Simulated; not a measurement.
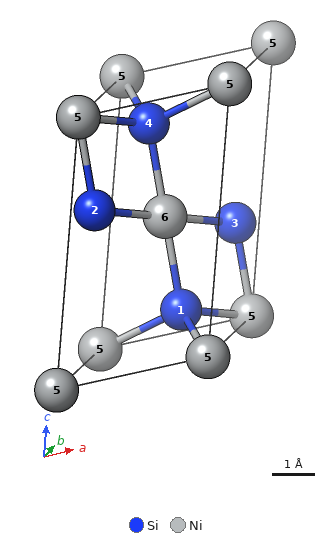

The structure as given in the input (ball-and-stick view of the reduced cell, seen slightly off an axis; atoms are numbered from 1 in the order of the input). Near neighbours in the crystal (not all of them lie inside the picture): Si has 4 Ni at 2.34 Å; Ni has 8 Si at 2.34 Å.

Run report: NiSi$_{2}$, single-point calculation

The run: single-point calculation of NiSi$_{2}$ (Fm-3m, 6 atoms in the cell). Method and program: DFT, r2SCAN, PAW, plane waves, scalar-relativistic, spin-polarised.

The structure derives from an entry of the Crystallography Open Database. It belongs to a series of runs on one base structure; here: opposed moments +-, plain SCF. Figures and captions count atoms from 1; the log counts them from 0 in places.

Log:
```
Engine: dft, aarch64-unknown-linux-gnu
Pseudopotentials: kind: paw
Pseudopotential: Si, paw, valence charge 4, recommended cutoff 500 eV (meta_gga), Si.paw
Pseudopotential: Ni, paw, valence charge 18, recommended cutoff 500 eV (meta_gga), Ni.paw
Functional definition: r2SCAN
  parameter k0 = 0.174
  parameter k1 = 0.065
  parameter a1 = 4.9479
  exchange = r2scan_x(k0 = k0, k1 = k1, a1 = a1)
  correlation = r2scan_c
Crystal: 6 atoms, lattice volume = 78.995 Å³
Basis set: ecut = 500 eV, 1973 PW (Γ), exchange–correlation on 120×120×240 points (64 copies of the dense FFT grid, shifted against one another)
Bands: 34, of which v1, the nominal top of the filled ones, is band 26 counted from 1 (25 counted from 0)
Symmetry: 12 space group operations
Space group: R-3m (ITA 166), of the structure as read, at distance tolerance 4.3e-5 Å
Magnetic group: BNS 166.102 (UNI 1332), of the structure as read, at distance tolerance 4.3e-5 Å
k-points: 16 of 108
Non-local potential: Si, projectors of the file, l = 0: 2, l = 1: 2, l = 2: 2
Non-local potential: Ni, projectors of the file, l = 0: 3, l = 1: 2, l = 2: 3, l = 3: 1
PAW form: soft (Blöchl's): semilocal exchange-correlation on the pseudo side does not see the compensation charge
PAW frozen core: Si, regenerated for the run's functional (the file was generated under x = pbe(κ = 0.804, μ = 0.2195149727645171), c = pbe(β = 0.06672455060314922))
PAW frozen core: Ni, regenerated for the run's functional (the file was generated under x = pbe(κ = 0.804, μ = 0.2195149727645171), c = pbe(β = 0.06672455060314922))
PAW one-centre angular grid: Si, 302 points (default); XC on 160 Gauss nodes
PAW one-centre angular grid: Ni, 590 points (default); XC on 160 Gauss nodes
Initial density: superposition of atomic densities (chi_scale 0.1, normalization cell)
Starting moments: Σ|m| = 4 μB on 2 of 6 sites
Starting magnetic order: antiferromagnet; a translation exchanges its spin sublattices: spin-degenerate at every k-point
Initial wavefunctions: pseudopotential atomic-orbital guess
Functional: x = r2scan, c = r2scan; τ floored in thin density (d = 2e-4 eV/Å³)
spin-down is spin-up translated by (0, 0, 0.5): one eigenproblem is solved per k-point and the antiferromagnetic symmetry of the starting moments is kept exactly by this SCF (crystal.symmetry.spin_inversion_symmetry: false solves both channels; [...]
SCF iter   1: F=-14242.124381 eV  HF=-14248.524334 eV  |F-HF|=6.40e0  |Δ(HF+E_count)|=         —  Δρ=1.23e-1 (↑1.23e-1 ↓1.23e-1)  dr2=1.03e1  dr2_τ=1.18e-1  dr2_m=8.93e0  M=0.000 μB ∫|m|=1.136 μB  β_m=0.30  ethr=3.10e-3  ⟨swp⟩=6.2  Hψ=2466  notcnv=0  defer=1
preconditioner: auto → Resta (q_TF=auto, 2.545 Å⁻¹)  ε∞=8.1  [insulator: Δε(μ)=0.154 eV  Ē_g=9.429 eV  σ=0.050 eV  W_gap=0.86  n_scr=28 (ndim 8)  ℏωp=25.1 eV  f_vac=0.000  D(μ)=1.75/eV (n_scr^D=8)  ε∞_Penn≈8.1]
spin=Collinear: Resta preconditioning applied to the charge; magnetization (m = ρ↑ − ρ↓) channel mixes plain (no charge-response kernel on spin).
SCF iter   2: F=-14247.716937 eV  HF=-14247.608748 eV  |F-HF|=1.08e-1  |Δ(HF+E_count)|=   9.16e-1  Δρ=9.86e-2 (↑9.86e-2 ↓9.86e-2)  dr2=1.86e0  dr2_τ=2.71e-2  dr2_m=6.33e0  M=0.000 μB ∫|m|=1.684 μB  β_m=0.30  ethr=3.10e-3  ⟨swp⟩=3.3  Hψ=1226  notcnv=0  defer=47
Mixer restart at iter 2: flushing history
preconditioner: auto → Kerker (q_TF=auto, 2.545 Å⁻¹)  [metal: Δε(μ)=0.088 eV  Ē_g=8.897 eV  σ=0.050 eV  W_gap=0.50  n_scr=28 (ndim 8)  ℏωp=25.1 eV  f_vac=0.000  D(μ)=1.29/eV (n_scr^D=2)]
spin=Collinear: Kerker preconditioning applied to the charge; magnetization (m = ρ↑ − ρ↓) channel mixes plain (no charge-response kernel on spin).
spin-set hold released at iteration 2 (the charge has settled, or the pull on large starting moments outlasts its swing): the magnetisation degrees of freedom join the quasi-Newton model from the next iteration; the mixer history was flushed
SCF iter   3: F=-14247.819011 eV  HF=-14248.119081 eV  |F-HF|=3.00e-1  |Δ(HF+E_count)|=   5.10e-1  Δρ=8.41e-2 (↑8.41e-2 ↓8.41e-2)  dr2=1.91e0  dr2_τ=2.35e-2  dr2_m=4.83e0  M=0.000 μB ∫|m|=1.251 μB  β_m=0.30  ethr=3.10e-3  ⟨swp⟩=2.1  Hψ=989  notcnv=0  defer=41  κ⁻¹=1.0e0(r=1)
SCF iter   4: F=-14248.521981 eV  HF=-14248.319331 eV  |F-HF|=2.03e-1  |Δ(HF+E_count)|=   2.00e-1  Δρ=6.80e-2 (↑6.80e-2 ↓6.80e-2)  dr2=8.90e-1  dr2_τ=1.11e-2  dr2_m=3.21e0  M=0.000 μB ∫|m|=1.164 μB  β_m=0.30  ethr=3.10e-3  ⟨swp⟩=2.0  Hψ=674  notcnv=0  defer=42  κ⁻¹=9.3e-2(r=2)
SCF iter   5: F=-14248.809589 eV  HF=-14248.873788 eV  |F-HF|=6.42e-2  |Δ(HF+E_count)|=   5.54e-1  Δρ=1.07e-2 (↑1.07e-2 ↓1.07e-2)  dr2=2.02e-1  dr2_τ=6.17e-4  dr2_m=1.05e-2  M=0.000 μB ∫|m|=0.270 μB  β_m=0.30  ethr=1.71e-3  ⟨swp⟩=2.6  Hψ=1068  notcnv=0  defer=42  κ⁻¹=4.6e-4(r=3)
SCF iter   6: F=-14248.907646 eV  HF=-14248.889243 eV  |F-HF|=1.84e-2  |Δ(HF+E_count)|=   1.55e-2  Δρ=5.22e-3 (↑5.22e-3 ↓5.22e-3)  dr2=4.09e-2  dr2_τ=8.51e-5  dr2_m=8.45e-3  M=0.000 μB ∫|m|=0.190 μB  β_m=0.30  ethr=3.88e-4  ⟨swp⟩=2.2  Hψ=776  notcnv=0  defer=42  κ⁻¹=4.6e-4(r=4)
SCF iter   7: F=-14248.911280 eV  HF=-14248.918735 eV  |F-HF|=7.46e-3  |Δ(HF+E_count)|=   2.95e-2  Δρ=2.92e-3 (↑2.92e-3 ↓2.92e-3)  dr2=1.28e-2  dr2_τ=4.09e-5  dr2_m=1.64e-3  M=0.000 μB ∫|m|=0.065 μB  β_m=0.30  ethr=7.86e-5  ⟨swp⟩=2.1  Hψ=1077  notcnv=0  defer=42  κ⁻¹=6.6e-5(r=5)
SCF iter   8: F=-14248.919374 eV  HF=-14248.918189 eV  |F-HF|=1.18e-3  |Δ(HF+E_count)|=   5.46e-4  Δρ=8.22e-4 (↑8.22e-4 ↓8.22e-4)  dr2=9.42e-4  dr2_τ=7.10e-6  dr2_m=2.71e-4  M=0.000 μB ∫|m|=0.015 μB  β_m=0.30  ethr=2.47e-5  ⟨swp⟩=2.0  Hψ=867  notcnv=0  defer=42  κ⁻¹=1.4e-5(r=6)
SCF iter   9: F=-14248.920286 eV  HF=-14248.921129 eV  |F-HF|=8.43e-4  |Δ(HF+E_count)|=   2.94e-3  Δρ=1.03e-3 (↑1.03e-3 ↓1.03e-3)  dr2=1.63e-3  dr2_τ=3.19e-6  dr2_m=1.98e-4  M=0.000 μB ∫|m|=0.015 μB  β_m=0.30  ethr=1.81e-6  ⟨swp⟩=2.0  Hψ=1059  notcnv=0  defer=42  κ⁻¹=4.9e-6(r=7)
SCF iter  10: F=-14248.920297 eV  HF=-14248.921155 eV  |F-HF|=8.57e-4  |Δ(HF+E_count)|=   2.51e-5  Δρ=6.66e-4 (↑6.66e-4 ↓6.66e-4)  dr2=1.15e-3  dr2_τ=1.38e-6  dr2_m=1.00e-5  M=0.000 μB ∫|m|=0.004 μB  β_m=0.30  ethr=1.81e-6  ⟨swp⟩=1.9  Hψ=802  notcnv=0  defer=42  κ⁻¹=1.2e-6(r=8)
SCF iter  11: F=-14248.920950 eV  HF=-14248.920899 eV  |F-HF|=5.01e-5  |Δ(HF+E_count)|=   2.55e-4  Δρ=1.68e-4 (↑1.68e-4 ↓1.68e-4)  dr2=2.23e-5  dr2_τ=1.05e-7  dr2_m=5.87e-6  M=0.000 μB ∫|m|=0.002 μB  β_m=0.30  ethr=1.81e-6  ⟨swp⟩=2.2  Hψ=703  notcnv=0  defer=42  κ⁻¹=4.2e-7(r=8)
SCF iter  12: F=-14248.920862 eV  HF=-14248.920944 eV  |F-HF|=8.17e-5  |Δ(HF+E_count)|=   4.41e-5  Δρ=3.10e-4 (↑3.10e-4 ↓3.10e-4)  dr2=2.01e-4  dr2_τ=1.25e-7  dr2_m=1.43e-7  M=0.000 μB ∫|m|=0.001 μB  β_m=0.30  ethr=4.29e-8  ⟨swp⟩=2.1  Hψ=909  notcnv=0  defer=42  κ⁻¹=1.9e-8(r=8)
SCF iter  13: F=-14248.920946 eV  HF=-14248.920948 eV  |F-HF|=1.97e-6  |Δ(HF+E_count)|=   4.59e-6  Δρ=5.33e-5 (↑5.33e-5 ↓5.33e-5)  dr2=5.43e-6  dr2_τ=3.98e-9  dr2_m=1.39e-7  M=0.000 μB ∫|m|=0.001 μB  β_m=0.30  ethr=4.29e-8  ⟨swp⟩=2.0  Hψ=787  notcnv=0  defer=42  κ⁻¹=1.4e-7(r=8)
SCF iter  14: F=-14248.920948 eV  HF=-14248.920949 eV  |F-HF|=9.96e-7  |Δ(HF+E_count)|=   3.64e-7  Δρ=3.00e-5 (↑3.00e-5 ↓3.00e-5)  dr2=1.86e-6  dr2_τ=1.79e-9  dr2_m=3.28e-8  M=0.000 μB ∫|m|=0.001 μB  β_m=0.30  ethr=1.04e-8  ⟨swp⟩=1.0  Hψ=502  notcnv=0  defer=42  κ⁻¹=7.0e-8(r=8)
iter 15 did not close the SCF: its close was put off for a magnetic moment that had not settled (scf_convergence_deferred on its scf_iter line)
SCF iter  15: F=-14248.920948 eV  HF=-14248.920948 eV  |F-HF|=1.51e-8  |Δ(HF+E_count)|=   1.73e-7  Δρ=4.07e-6 (↑4.07e-6 ↓4.07e-6)  dr2=8.27e-9  dr2_τ=1.30e-10  dr2_m=7.86e-9  M=0.000 μB ∫|m|=0.000 μB  β_m=0.30  ethr=1.92e-10  ⟨swp⟩=13.9  Hψ=4502  notcnv=0  κ⁻¹=1.3e-7(r=8)
iter 16 did not close the SCF: its close was put off for a magnetic moment that had not settled (scf_convergence_deferred on its scf_iter line)
SCF iter  16: F=-14248.920948 eV  HF=-14248.920948 eV  |F-HF|=1.19e-8  |Δ(HF+E_count)|=   2.70e-8  Δρ=4.32e-6 (↑4.32e-6 ↓4.32e-6)  dr2=3.07e-8  dr2_τ=7.80e-11  dr2_m=2.06e-9  M=0.000 μB ∫|m|=0.000 μB  β_m=0.30  ethr=1.59e-11  ⟨swp⟩=5.9  Hψ=3299  notcnv=0  κ⁻¹=1.6e-7(r=8)
iter 17 did not close the SCF: its close was put off for a magnetic moment that had not settled (scf_convergence_deferred on its scf_iter line)
SCF iter  17: F=-14248.920948 eV  HF=-14248.920948 eV  |F-HF|=3.64e-10  |Δ(HF+E_count)|=   2.48e-9  Δρ=1.14e-6 (↑1.14e-6 ↓1.14e-6)  dr2=2.47e-9  dr2_τ=6.70e-12  dr2_m=1.16e-10  M=0.000 μB ∫|m|=0.000 μB  β_m=0.30  ethr=1.59e-11  ⟨swp⟩=5.9  Hψ=3338  notcnv=0  κ⁻¹=6.2e-8(r=8)
iter 18 did not close the SCF: its close was put off for a magnetic moment that had not settled (scf_convergence_deferred on its scf_iter line)
SCF iter  18: F=-14248.920948 eV  HF=-14248.920948 eV  |F-HF|=3.98e-10  |Δ(HF+E_count)|=  2.73e-10  Δρ=7.43e-7 (↑7.43e-7 ↓7.43e-7)  dr2=8.28e-10  dr2_τ=1.63e-12  dr2_m=5.35e-11  M=0.000 μB ∫|m|=0.000 μB  β_m=0.30  ethr=4.76e-12  ⟨swp⟩=5.1  Hψ=2879  notcnv=0  κ⁻¹=8.0e-9(r=8)
SCF iter  19: F=-14248.920948 eV  HF=-14248.920948 eV  |F-HF|=6.31e-10  |Δ(HF+E_count)|=  7.64e-10  Δρ=8.98e-7 (↑8.98e-7 ↓8.98e-7)  dr2=1.63e-9  dr2_τ=1.21e-12  dr2_m=1.25e-11  M=0.000 μB ∫|m|=0.000 μB  ethr=1.59e-12  ⟨swp⟩=5.0  Hψ=3011  notcnv=0
WARN: the starting moments were not kept: the SCF closed with an absolute magnetisation of 9.2e-6 μB, where they sum to 4 μB in size (2 sites). That is at most 0.1 of that sum. Measured as dr2_m measures the in/out step, that magnetisation stands 1.6e-11 eV from none, at or under the dr2_threshold of 1.0e-7 eV: it is no larger than a step whose dr2_m would equal this threshold. The system may hold no moment; this SCF shows only that its start led to no more than that. To try another start: raise the starting moments (crystal.atoms[].spin, magnetization.per_species, magnetization.initial_magnetization, or on a non-collinear deck that types none of these the spinor_matrix: blocks that start its atoms; where the total moment is fixed, keep their sum and leave initial_magnetization as it is; typed ones take the place of any that the run laid by itself, positive ones on a crystal's lanthanoids without a Hubbard term where scf.initial_density.shell_occupations: [] is typed) or, if the notice of its spin-set hold's release reads "site moments contracting" or "site moments show no strong build", lengthen the hold (scf.mixing.spin_hold: { on: { confirm: 4 } }). Each may lead to a state that holds a moment. A second SCF, from the converged charge density, with the starting moments and any scf.initial_density.shell_occupations laid on it anew, would have followed, and was not run: the deck does not ask for one (magnetization.retry_lost_moments is false, the default). To let it run, set magnetization.retry_lost_moments: true and run the deck again, where that key's refused combinations let it; where memory then withholds it, that run's warning says so.
SCF 1 converged in 19 iterations: F = -14248.920948 eV  dr2 = 1.63e-9
  greatest PAW one-centre occupation: 1.000 electrons in one spin orbital (limit 2), on the Ni atom at site 5 (counted from 0), in its partial waves of l = 1
```

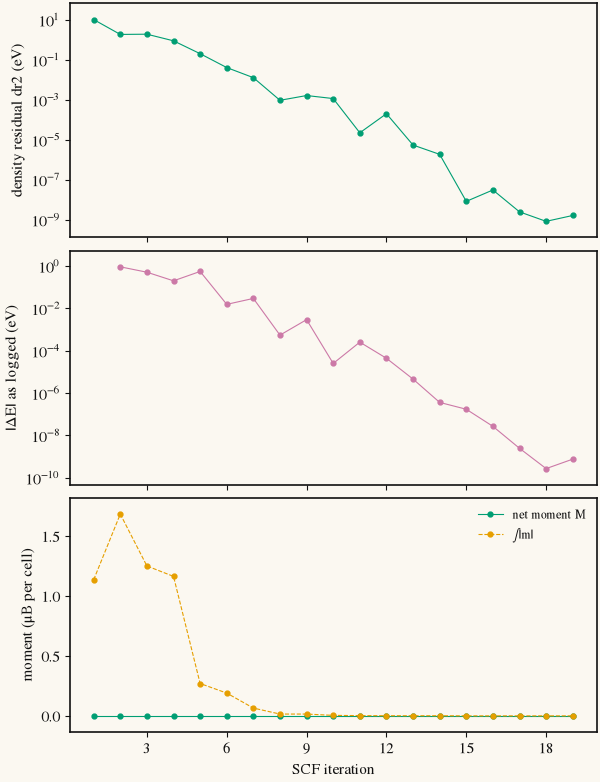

Convergence of the self-consistent field: density residual dr2, size of the energy change and magnetic moment against the SCF iteration. The residual falls unevenly and jumps up by a factor of two or more 2 times on the way down. The net moment stays at 0.0 μB per cell, and ∫|m| falls to zero.

```
this state was not tested for a lower state beside it, because the mixer in use, unlike msr1, does not test its closes by its own steps (another_mixer; see scf.mixing.algorithm and scf.lower_state_search)
SCF converged after 19 iterations
Magnetization: 0.0000 μB (26.0000 up, 26.0000 down)
Absolute magnetization: 0.0000 μB (∫|ρ↑−ρ↓|, with the PAW one-centre terms)
Spin contamination: 0.0000 ħ² per cell (⟨S²⟩ above its minimum at these occupations)
Per-site moments (μB) at R_I (Å): [(6.328939669260498e-7, 0.9656074999021018), (-6.32893966926049e-7, 0.9656074999021016), (-6.328939669260489e-7, 0.9656074999021016), (6.328939669260493e-7, 0.9656074999021016), (-1.101343595678237e-6, 0.9656074999021016), (1.101343595678237e-6, 0.9656074999021016)]
Free energy (F): -14248.920948 eV
Harris-Foulkes:  -14248.920948 eV  (|F-HF|=6.31e-10)
Internal energy: -14248.914930 eV  (E = F + TS)
E sigma→0 (E₀):  -14248.917939 eV
Entropy (-TS):   -0.006018 eV (-1.003 meV/atom)
Fermi energy:    13.382867 eV
--- Per-component energies (eV) ---
  E_band       = -740.046687
  E_kinetic    = 740.882858
  E_local      = -9826.849381  (includes V_loc(G=0)·N_el)
  E_nonlocal   = 1363.968543
  E_hartree    = 4259.823426
  E_xc         = -371.786827
  E_vxc        = -447.232203  (∫ρ·V_xc dr)
  E_paw        = -5358.350489  (= ΣΔE_a)
  E_vpaw       = -1117.542909  (= ΣTr[D̂ρ^β])
  E_aug_tail   = 0.000517  (compensation charges beyond the density's cutoff)
  E_vtau       = 27.084263  (kinetic-family band-sum trace: ∫τ·v_τ [+ j·A + Jᵃ·Aᵃ] dr)
  E_ewald      = -5055.697708
  E_core_change = -0.905869  (= ΣΔE_core)
  E_smearing   = -0.006018  (= −TS)
  E_closure    = 0.000000  (closes the sum)
  Σ components = -14248.920948   (vs F -14248.920948, Δ=0.00e0)
--- Forces (eV/Å), atoms counted from 1 ---
  atom   1  Si     0.00000003     0.00000003    -0.00000003
  atom   2  Si     0.00000003     0.00000003    -0.00000003
  atom   3  Si    -0.00000003    -0.00000003     0.00000003
  atom   4  Si    -0.00000003    -0.00000003     0.00000003
  atom   5  Ni     0.00000000     0.00000000    -0.00000000
  atom   6  Ni     0.00000000     0.00000000     0.00000000
  max |Σ_I F_I| component: 1.85e-17 eV/Å
--- Stress (GPa, compression-positive) ---
       -0.901126       0.000000      -0.000000
        0.000000      -0.901126      -0.000000
       -0.000000      -0.000000      -0.901126
  P = ⅓ Tr σ = -0.9011 GPa (-9.011 kbar)
--- Band table (eV; the first three rows and the last of 32) ---
  k-point 0 ↑: bands = ["-95.0605", "-95.0604", "-53.9786", "-53.9777", "-53.9777", "-53.9775", "-53.9775", "-53.9775", "-1.3507", "2.0528", "2.7126", "7.7940", "7.7940", "7.7940", "8.2452", "8.2452", "9.4057", "9.5593", "9.5593", "9.7885", "9.7885", "11.6346", "11.6346", "13.3256", "15.0567", "15.0567", "15.0567", "15.1659", "15.1659", "15.4061", "15.5601", "15.5601", "15.5601", "16.1676"]
  k-point 1 ↑: bands = ["-95.0605", "-95.0605", "-53.9784", "-53.9778", "-53.9776", "-53.9776", "-53.9775", "-53.9775", "-0.9178", "0.3477", "4.8539", "6.9593", "7.9256", "7.9256", "8.1661", "8.1661", "9.4964", "9.4964", "9.5466", "9.5466", "9.9532", "11.8086", "12.3964", "12.3964", "13.7731", "13.7731", "14.2540", "15.0512", "15.4584", "15.4584", "16.3095", "16.3095", "16.6067", "17.5592"]
  k-point 2 ↑: bands = ["-95.0605", "-95.0605", "-53.9785", "-53.9779", "-53.9778", "-53.9778", "-53.9776", "-53.9775", "-0.9178", "1.9331", "3.5269", "6.9593", "7.7415", "7.9256", "7.9256", "8.2703", "8.7125", "9.4964", "9.4964", "9.6329", "9.7662", "10.9195", "11.0006", "11.8086", "13.7731", "13.7731", "14.0129", "14.2540", "16.3095", "16.3095", "16.3850", "17.5592", "17.5960", "17.9434"]
  k-point 15 ↓: bands = ["-95.0605", "-95.0605", "-53.9784", "-53.9783", "-53.9783", "-53.9781", "-53.9778", "-53.9778", "2.9557", "3.1275", "3.4612", "3.7900", "5.8334", "6.8336", "6.8797", "8.2623", "8.6611", "8.9719", "9.1739", "9.4697", "9.6909", "9.8892", "10.1548", "10.1902", "10.8073", "10.8414", "13.8077", "15.0343", "15.5813", "17.3454", "18.8131", "19.1541", "19.2556", "19.4008"]
```

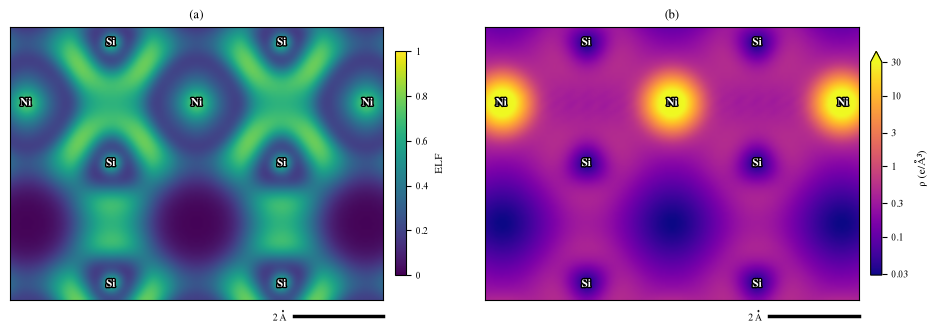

(a) electron localisation function; (b) valence charge density (pseudo) on the (11̄0) plane of the calculation cell. The section cuts through Si and Ni sites. Si–Ni (2.34 Å): the density is about 0.48 e/Å³ at the midpoint; the ELF is about 0.55 at the midpoint. Away from the nuclei the density in this plane falls to 0.03 e/Å³ at its lowest. The strong features right at Ni lie inside the PAW spheres (semicore, d or f shells) and say nothing about bonding. In a PAW calculation such maps are meaningful between the atoms, not at the nuclei.

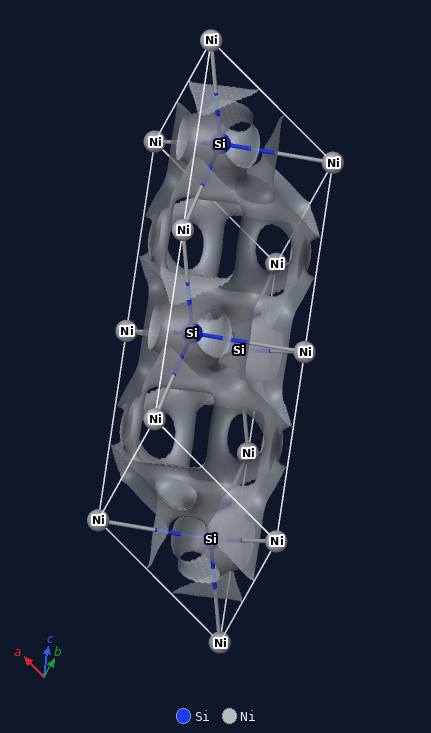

Isosurface of the electron localisation function at 0.6 (grey), seen at an oblique angle. Core shells and regions of very low density are left out. Sticks mark near contacts. The outline is the calculation cell. Along the contacts the grid gives the following. Si–Ni (2.34 Å): the ELF is about 0.55 at the midpoint.

The run was set up as follows.

The input:
```yaml
crystal:
  lattice:
    - [0.0, 2.703, 2.703]
    - [2.703, 0.0, 2.703]
    - [5.406, 5.406, 0.0]
  atoms:
    - { symbol: Si, position: [0.25, 0.25, 0.125] }
    - { symbol: Si, position: [0.25, 0.25, 0.625] }
    - { symbol: Si, position: [0.75, 0.75, 0.375] }
    - { symbol: Si, position: [0.75, 0.75, 0.875] }
    - { symbol: Ni, position: [0.0, 0.0, 0.0], spin: 2.0 }
    - { symbol: Ni, position: [0.0, 0.0, 0.5], spin: -2.0 }
magnetization:
  spin_polarized: true
hamiltonian:
  xc: r2scan
  pseudopotentials: { kind: paw }
basis:
  ecutwfc: 500
kpoints:
  mp_grid: { grid: [6, 6, 3] }
scf:
  occupations: { method: gaussian, width: 0.05 }
  lower_state_search: "off"
output:
  forces: true
  stress: true
  write_density: true
  write_potential: true
  elf: true
  volumetric_format: npy
```

Run as:
```bash
dft run input.yaml --threads 2 --pin off --max-ram 5120MiB --backend cpu --events-out ev --progress --plain --runs-dir out
```

Summary:

```tsv
quantity	value
outcome	converged
space group (tolerance 0.01 Å)	Fm-3m (225)
electrons treated	52
free energy	−14248.9209 eV
Fermi energy	13.383 eV
net moment of the cell	0.00 μB
integrated absolute moment	0.00 μB
pressure	−0.90 GPa
largest force (length of the vector)	under 0.001 eV/Å
hardware	2 threads of Arm Neoverse N1, 98 GiB of memory available, shared host
wall time	24 s (CPU time 47 s)
peak memory	0.64 GiB
```

Notes:

The program warns: some starting moments were not kept; the state was not tested for a lower one.
